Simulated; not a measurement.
# BaZnCO3F2: the cell at several levels of theory

Aim: relax BaZnCO3F2 built on the database structure prototype with PBE and r2SCAN and see how far the functionals disagree on the cell.

Code: an electronic-structure code. PAW datasets, plane waves, zero pressure. (Simulation; spin polarisation is off.)

## Step 1: The system as given

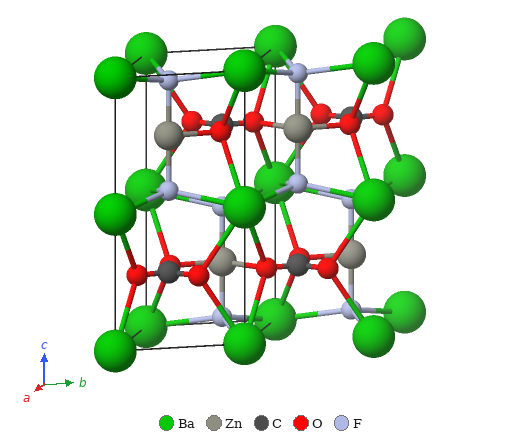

The structure, slightly off an axis: barium green, zinc grey, carbon dark grey, oxygen red, fluorine light blue. 1×2×1 cells are drawn.

As a file:

```xyz
16
Lattice="4.9202 0.0000 0.0000 -2.4601 4.2610 0.0000 0.0000 0.0000 10.1336" Properties=species:S:1:pos:R:3 pbc="T T T"
Ba    0.0000    0.0000    0.0000
Ba    0.0000    0.0000    5.0668
Zn    0.0000    2.8407    2.5334
Zn    2.4601    1.4203    7.6002
C     2.4601    1.4203    2.5334
C     0.0000    2.8407    7.6002
O     1.2733    3.0843    7.6002
O     2.8857    2.6448    2.5334
O    -0.4257    1.6162    7.6002
O     1.1868    1.1767    2.5334
O    -0.8476    3.8215    7.6002
O     3.3077    0.4394    2.5334
F     2.4601    1.4203    9.6481
F     0.0000    2.8407    4.5813
F     2.4601    1.4203    5.5524
F     0.0000    2.8407    0.4856
```

## Step 2: Relaxing with PBE

Input file input.yaml:

```yaml
crystal:
  lattice:
    - [4.9201538465, 0.0, 0.0]
    - [-2.4600769232, 4.2609782216, 0.0]
    - [0.0, 0.0, 10.133644]
  atoms:
    - { symbol: Ba, position: [0.0, 0.0, 0.0] }
    - { symbol: Ba, position: [0.0, 0.0, 0.5] }
    - { symbol: Zn, position: [0.33333333, 0.66666667, 0.25] }
    - { symbol: Zn, position: [0.66666667, 0.33333333, 0.75] }
    - { symbol: C, position: [0.66666667, 0.33333333, 0.25] }
    - { symbol: C, position: [0.33333333, 0.66666667, 0.75] }
    - { symbol: O, position: [0.620709, 0.72384, 0.75] }
    - { symbol: O, position: [0.896869, 0.620709, 0.25] }
    - { symbol: O, position: [0.103131, 0.379291, 0.75] }
    - { symbol: O, position: [0.379291, 0.27616, 0.25] }
    - { symbol: O, position: [0.27616, 0.896869, 0.75] }
    - { symbol: O, position: [0.72384, 0.103131, 0.25] }
    - { symbol: F, position: [0.66666667, 0.33333333, 0.952085] }
    - { symbol: F, position: [0.33333333, 0.66666667, 0.452085] }
    - { symbol: F, position: [0.66666667, 0.33333333, 0.547915] }
    - { symbol: F, position: [0.33333333, 0.66666667, 0.047915] }
kpoints:
  mp_grid: { grid: [6, 6, 2] }
hamiltonian:
  xc: pbe
scf:
  occupations: { method: fermi_dirac, width: 0.02 }
relax:
  f_tol: 0.005
  cell: {}
output:
  write_density: true
  write_potential: true
  elf: true
  volumetric_format: npy
```

Log:

```text
Engine: dft, x86_64-unknown-linux-gnu
Pseudopotentials: kind: paw
Pseudopotential: Ba, paw, valence charge 10, recommended cutoff 420 eV (normal), Ba.paw
Pseudopotential: Zn, paw, valence charge 12, recommended cutoff 420 eV (normal), Zn.paw
Pseudopotential: C, paw, valence charge 4, recommended cutoff 420 eV (normal), C.paw
Pseudopotential: O, paw, valence charge 6, recommended cutoff 420 eV (normal), O.paw
Pseudopotential: F, paw, valence charge 7, recommended cutoff 420 eV (normal), F.paw
Functional definition: PBE
  parameter kappa = 0.804
  parameter beta = 0.06672455060314922
  exchange = pbe_x(kappa = kappa, mu = beta*pi^2/3)
  correlation = pbe_c(beta = beta)
Crystal: 16 atoms, lattice volume = 212.448 Å³
Basis set: ecut = 420 eV, 4167 PW (Γ), exchange–correlation on 72×72×144 points (8 copies of the dense FFT grid, shifted against one another)
Bands: 74, of which v1, the nominal top of the filled ones, is band 58 counted from 1 (57 counted from 0)
Symmetry: 12 space group operations
Space group: P63/m (ITA 176), of the structure as read, at distance tolerance 6.0e-5 Å
k-points: 16 of 72
Non-local potential: Ba, projectors of the file, l = 0: 3, l = 1: 2, l = 2: 2, l = 3: 2
Non-local potential: Zn, projectors of the file, l = 0: 2, l = 1: 2, l = 2: 3, l = 3: 1
Non-local potential: C, projectors of the file, l = 0: 2, l = 1: 2, l = 2: 1
Non-local potential: O, projectors of the file, l = 0: 2, l = 1: 2, l = 2: 1
Non-local potential: F, projectors of the file, l = 0: 2, l = 1: 2, l = 2: 1
PAW form: soft (Blöchl's): semilocal exchange-correlation on the pseudo side does not see the compensation charge
PAW one-centre angular grid: Ba, 194 points (default); XC on 64 Gauss nodes
PAW one-centre angular grid: Zn, 590 points (default); XC on 64 Gauss nodes
PAW one-centre angular grid: C, 110 points (default); XC on 64 Gauss nodes
PAW one-centre angular grid: O, 110 points (default); XC on 64 Gauss nodes
PAW one-centre angular grid: F, 110 points (default); XC on 64 Gauss nodes
Initial density: superposition of atomic densities (neutral atoms: chi_scale 0, normalization atom), corrected by the library's trained network
Initial wavefunctions: pseudopotential atomic-orbital guess
Functional: x = pbe(κ = 0.804, μ = 0.2195149727645171), c = pbe(β = 0.06672455060314922)
SCF iter   1: F=—  HF=-25688.711776 eV  |F-HF|=—  |Δ(HF+E_count)|=         —  Δρ=1.82e-3  dr2=3.88e-3  ethr=1.77e-3  ⟨swp⟩=7.4  Hψ=5646  notcnv=0  defer=42
preconditioner: auto → Resta (q_TF=auto, 2.467 Å⁻¹)  ε∞=4.2  [insulator: Δε(μ)=4.771 eV  Ē_g=15.229 eV  σ=0.020 eV  W_gap=1.00  n_scr=48 (ndim 8)  ℏωp=27.4 eV  f_vac=0.016  D(μ)=0.00/eV (n_scr^D=0)  ε∞_Penn≈4.2]
SCF iter   2: F=—  HF=-25688.713701 eV  |F-HF|=—  |Δ(HF+E_count)|=   1.92e-3  Δρ=8.97e-4  dr2=9.66e-4  ethr=3.35e-6  ⟨swp⟩=2.1  Hψ=2388  notcnv=0  defer=171
SCF iter   3: F=—  HF=-25688.714682 eV  |F-HF|=—  |Δ(HF+E_count)|=   9.80e-4  Δρ=4.50e-4  dr2=2.20e-4  ethr=8.33e-7  ⟨swp⟩=2.0  Hψ=1857  notcnv=0  defer=171
SCF iter   4: F=—  HF=-25688.714988 eV  |F-HF|=—  |Δ(HF+E_count)|=   3.06e-4  Δρ=1.43e-4  dr2=4.25e-5  ethr=1.89e-7  ⟨swp⟩=2.0  Hψ=1848  notcnv=0  defer=171
SCF iter   5: F=—  HF=-25688.715182 eV  |F-HF|=—  |Δ(HF+E_count)|=   1.95e-4  Δρ=5.12e-5  dr2=4.42e-6  ethr=3.66e-8  ⟨swp⟩=2.0  Hψ=1789  notcnv=0  defer=171
SCF iter   6: F=—  HF=-25688.715183 eV  |F-HF|=—  |Δ(HF+E_count)|=   8.18e-7  Δρ=3.27e-5  dr2=1.56e-6  ethr=3.81e-9  ⟨swp⟩=2.0  Hψ=1728  notcnv=0  defer=171
SCF iter   7: F=—  HF=-25688.715183 eV  |F-HF|=—  |Δ(HF+E_count)|=   5.17e-7  Δρ=7.32e-6  dr2=1.08e-7  ethr=1.34e-9  ⟨swp⟩=2.0  Hψ=1610  notcnv=0  defer=171
SCF iter   8: F=-25688.715183 eV  HF=-25688.715183 eV  |F-HF|=1.37e-9  |Δ(HF+E_count)|=   4.05e-8  Δρ=1.31e-6  dr2=4.02e-9  ethr=8.62e-11  ⟨swp⟩=10.9  Hψ=11856  notcnv=0
SCF 1 converged in 8 iterations: F = -25688.715183 eV  dr2 = 4.02e-9
relax step   1: F+E_penalty+E_count = -25688.71518266 eV  Δ(F+E_penalty+E_count) = +0.000e0 eV  max|allowed force component| = 2.005e-1 eV/Å  Δτ_max = 0.0000 Å  P = -0.968 GPa  Ω = 212.448 Å³  (8 SCF iters, dr2 threshold 1.00e-7 eV, accepted)
[... from here on, the SCF cycles and remarks between the steps are left out ...]
relax step   2: F+E_penalty+E_count = -25688.72957613 eV  Δ(F+E_penalty+E_count) = -1.439e-2 eV  max|allowed force component| = 8.372e-2 eV/Å  Δτ_max = 0.0082 Å  P = +0.073 GPa  Ω = 209.742 Å³  energy of the carried Pulay correction = +1.100e-2 eV  (6 SCF iters, dr2 threshold 1.60e-6 eV, accepted)
relax step   3: F+E_penalty+E_count = -25688.72685217 eV  Δ(F+E_penalty+E_count) = +2.724e-3 eV  max|allowed force component| = 3.399e-2 eV/Å  Δτ_max = 0.0090 Å  P = -0.075 GPa  Ω = 210.831 Å³  energy of the carried Pulay correction = +6.558e-3 eV  (6 SCF iters, dr2 threshold 4.38e-7 eV, accepted)
relax step   4: F+E_penalty+E_count = -25688.72664868 eV  Δ(F+E_penalty+E_count) = +2.035e-4 eV  max|allowed force component| = 1.114e-2 eV/Å  Δτ_max = 0.0011 Å  P = -0.038 GPa  Ω = 210.909 Å³  energy of the carried Pulay correction = +6.243e-3 eV  (5 SCF iters, dr2 threshold 7.22e-8 eV, accepted)
relax step   5: F+E_penalty+E_count = -25688.72683758 eV  Δ(F+E_penalty+E_count) = -1.889e-4 eV  max|allowed force component| = 3.562e-3 eV/Å  Δτ_max = 0.0018 Å  P = +0.002 GPa  Ω = 210.877 Å³  energy of the carried Pulay correction = +6.373e-3 eV  (6 SCF iters, dr2 threshold 7.76e-9 eV, accepted)
relax step   6: F+E_penalty+E_count = -25688.72107361 eV  Δ(F+E_penalty+E_count) = +5.764e-3 eV  max|allowed force component| = 3.616e-3 eV/Å  Δτ_max = 0.0000 Å  P = -0.048 GPa  Ω = 210.877 Å³  stress off target by 8.04e-2 GPa  SCF on the basis re-selected at this cell (its energy is not comparable with the rows above)  (6 SCF iters)
relax step   7: F+E_penalty+E_count = -25688.72153924 eV  Δ(F+E_penalty+E_count) = -4.656e-4 eV  max|allowed force component| = 5.683e-4 eV/Å  Δτ_max = 0.0005 Å  P = -0.001 GPa  Ω = 210.765 Å³  energy of the carried Pulay correction = +4.093e-4 eV  (6 SCF iters, dr2 threshold 1.62e-8 eV, accepted)
relax step   8: F+E_penalty+E_count = -25688.72112272 eV  Δ(F+E_penalty+E_count) = +4.165e-4 eV  max|allowed force component| = 5.900e-4 eV/Å  Δτ_max = 0.0000 Å  P = -0.003 GPa  Ω = 210.765 Å³  stress off target by 8.73e-3 GPa  SCF on the basis re-selected at this cell (its energy is not comparable with the rows above)  (5 SCF iters)
basis re-selected at this cell: Δ(F+E_penalty+E_count) = +4.165e-4 eV, ΔP = -0.002 GPa vs the last step (what re-selecting the basis moved, of the pressure what is left beyond the Pulay correction that the steps carried, after the strain that the cell walked since its last selection, with what the two solves' SCF thresholds leave and, on support functions, any second-order correction that the steps lacked; it is no measure of the basis error at this ecutwfc). This SCF's stress stands 8.73e-3 GPa from its target on what of the cell is left free (relax.cell.stress_tol is 5.00e-2 GPa) and its largest allowed force component is 5.90e-4 eV/Å (relax.f_tol is 5.00e-3 eV/Å): within both
SCF converged after 5 iterations
Free energy (F): -25688.721123 eV
Harris-Foulkes:  -25688.721123 eV  (|F-HF|=2.18e-11)
Internal energy: -25688.721123 eV  (E = F + TS)
E sigma→0 (E₀):  -25688.721123 eV
Fermi energy:    7.766492 eV
--- Per-component energies (eV) ---
  E_band       = -254.225408
  E_kinetic    = 2658.255104
  E_local      = -9508.976300  (includes V_loc(G=0)·N_el)
  E_nonlocal   = 1993.425732
  E_hartree    = 3724.205060
  E_xc         = -1464.934312
  E_vxc        = -1463.407088  (∫ρ·V_xc dr)
  E_paw        = -16071.205598  (= ΣΔE_a)
  E_vpaw       = -1381.955703  (= ΣTr[D̂ρ^β])
  E_aug_tail   = 0.022363  (compensation charges beyond the density's cutoff)
  E_ewald      = -7019.513171
  E_smearing   = -0.000000  (= −TS)
  E_closure    = 0.000000  (closes the sum)
  Σ components = -25688.721123   (vs F -25688.721123, Δ=0.00e0)
--- Forces (eV/Å), atoms counted from 1 ---
  atom   1  Ba    -0.00000000    -0.00000000    -0.00000000
  atom   2  Ba     0.00000000     0.00000000     0.00000000
  atom   3  Zn    -0.00000000     0.00000000    -0.00000000
  atom   4  Zn     0.00000000    -0.00000000     0.00000000
  atom   5  C     -0.00000000     0.00000000    -0.00000000
  atom   6  C      0.00000000     0.00000000     0.00000000
  atom   7  O     -0.00008192    -0.00021528    -0.00000000
  atom   8  O      0.00014548    -0.00017858    -0.00000000
  atom   9  O     -0.00014548     0.00017858     0.00000000
  atom  10  O      0.00008192     0.00021528     0.00000000
  atom  11  O      0.00022740     0.00003670    -0.00000000
  atom  12  O     -0.00022740    -0.00003670     0.00000000
  atom  13  F     -0.00000000     0.00000000     0.00058996
  atom  14  F      0.00000000    -0.00000000     0.00058996
  atom  15  F     -0.00000000     0.00000000    -0.00058996
  atom  16  F      0.00000000    -0.00000000    -0.00058996
  max |Σ_I F_I| component: 1.39e-17 eV/Å
--- Stress (GPa, compression-positive) ---
       -0.008503       0.000003      -0.000000
       -0.000003      -0.008503       0.000000
       -0.000000       0.000000       0.008734
  P = ⅓ Tr σ = -0.0028 GPa (-0.028 kbar)
--- Band table (eV; the first three rows and the last of 16) ---
  k-point 0: bands = ["-19.4662", "-19.4507", "-16.3651", "-16.3527", "-15.2085", "-15.2017", "-15.0953", "-15.0649", "-13.1421", "-13.1421", "-13.1398", "-13.1398", "-4.9708", "-4.7509", "-4.5766", "-4.5766", "-4.5752", "-4.5752", "-2.9727", "-2.4524", "-0.9426", "-0.9426", "-0.8447", "-0.8447", "-0.1516", "-0.0696", "0.9078", "0.9090", "1.2108", "1.2108", "1.3620", "1.3620", "1.3692", "1.3692", "1.3812", "1.3812", "2.7238", "2.7238", "2.8115", "2.8816", "2.9469", "3.0229", "3.0229", "3.1083", "3.6728", "3.6728", "3.9933", "3.9933", "4.0386", "4.0386", "4.1813", "4.1813", "4.2546", "4.2546", "4.3454", "4.3454", "5.1640", "5.2544", "10.1526", "10.6952", "11.1778", "11.4853", "12.7425", "12.8892", "12.8892", "13.0590", "13.2776", "13.2776", "14.1010", "14.1010", "14.3014", "14.3014", "14.8176", "15.1039"]
[... 3 lines left out ...]
--- Relaxed structure (6 steps of the walk, 6 accepted, 2 SCFs on fresh bases) ---
  F+E_penalty+E_count = -25688.72112272 eV   max|allowed force component| = 5.900e-4 eV/Å   (the final SCF, on the basis selected at the relaxed cell)
  cell:  # Å, volume = 210.7655 Å³
    - [4.903104380223159, -2.876747579569365e-11, 4.782394280535647e-30]
    - [-2.451552190086666, 4.246212950694394, -7.057602204580469e-19]
    - [1.9908056263523228e-33, -1.6784696967487284e-18, 10.123404477416898]
  atoms:
    - { symbol: Ba, position: [-3.559585487233333e-20, -1.61018585780654e-20, -2.1398071068719312e-20] }
    - { symbol: Ba, position: [-3.5595854872333345e-20, -1.6101858578065416e-20, 0.5] }
    - { symbol: Zn, position: [0.33333333333333326, 0.6666666666666664, 0.25] }
    - { symbol: Zn, position: [0.6666666666666665, 0.3333333333333332, 0.7500000000000001] }
    - { symbol: C, position: [0.6666666666666665, 0.3333333333333332, 0.25] }
    - { symbol: C, position: [0.33333333333333326, 0.6666666666666664, 0.7500000000000001] }
    - { symbol: O, position: [0.6209595160530157, 0.7242210093884087, 0.7500000000000001] }
    - { symbol: O, position: [0.8967385066646072, 0.6209595160530155, 0.25] }
    - { symbol: O, position: [0.10326149333539289, 0.3790404839469842, 0.7500000000000001] }
    - { symbol: O, position: [0.37904048394698425, 0.27577899061159133, 0.25] }
    - { symbol: O, position: [0.27577899061159145, 0.896738506664607, 0.7500000000000001] }
    - { symbol: O, position: [0.7242210093884087, 0.10326149333539289, 0.25] }
    - { symbol: F, position: [0.6666666666666665, 0.3333333333333332, 0.9520023188039077] }
    - { symbol: F, position: [0.33333333333333326, 0.6666666666666664, 0.45200231880390773] }
    - { symbol: F, position: [0.6666666666666665, 0.3333333333333332, 0.5479976811960924] }
    - { symbol: F, position: [0.33333333333333326, 0.6666666666666664, 0.04799768119609226] }
```

Run time: 28 s. Hardware: 1 × NVIDIA H100 80GB HBM3 with 2 threads of AMD EPYC 7R13 (Zen 3), shared host; peak host memory 1.3 GiB.

The path of the relaxation:

```tsv
step	energy change (meV/atom)	largest force (eV/Å)	pressure (GPa)	volume (Å³/atom)
1	0.0	0.2005	-0.97	13.278
2	-0.9	0.0837	0.07	13.109
3	-0.7	0.0340	-0.07	13.177
4	-0.7	0.0111	-0.04	13.182
5	-0.7	0.0036	0.00	13.180
6	-0.4	0.0036	-0.05	13.180
7	-0.4	0.0006	0.00	13.173
8	-0.4	0.0006	0.00	13.173
```

Step 6 solves the same cell on a plane-wave basis chosen anew, so the energy can jump there without a move.

The table lists every geometry solved, with passes on a fresh basis, whose energies don't compare exactly with the rows above.

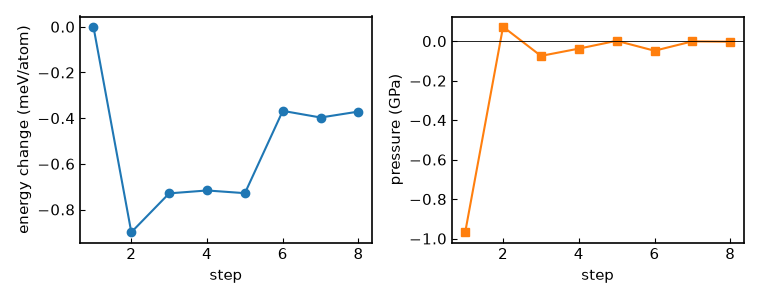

Energy and pressure along the relaxation.

|  | before | after | change |
| --- | --- | --- | --- |
| a (Å) | 4.920 | 4.903 | -0.35 % |
| c (Å) | 10.134 | 10.123 | -0.10 % |
| volume (Å³/atom) | 13.278 | 13.173 | -0.79 % |
| shortest distance (Å) | 1.296 | 1.292 | -0.30 % |
| space group | P6_3/m | P6_3/m | same |

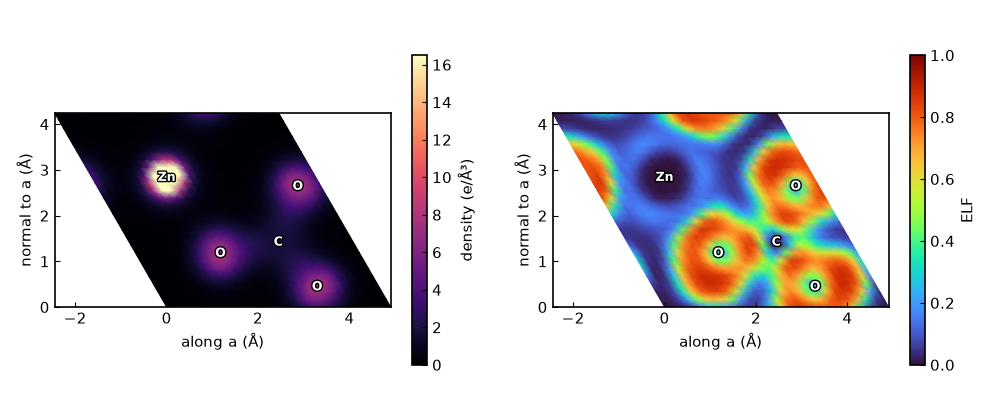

Density (left) and ELF (right) in a lattice plane of the grid's cell (edges 4.90 and 4.90 Å, at 0.250 of the third edge), which holds Zn and C and O. Only atoms in the plane are labelled; the density scale stops at 16.51 e/Å³. Both are smooth fields of the valence electrons: close to the nuclei they are not physical.

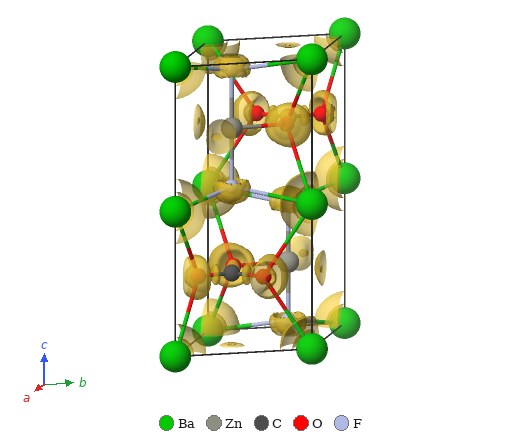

Surface of ELF = 0.81, drawn in one cell.

The highest ELF values outside the cores: 0.89 beside O, off the lines to its neighbours, 0.7 Å from O; 0.87 on the O–Zn line, 0.7 Å from O; 0.86 in the shell around O, 0.6 Å from O.

(Part 1 of 2 ends here.)
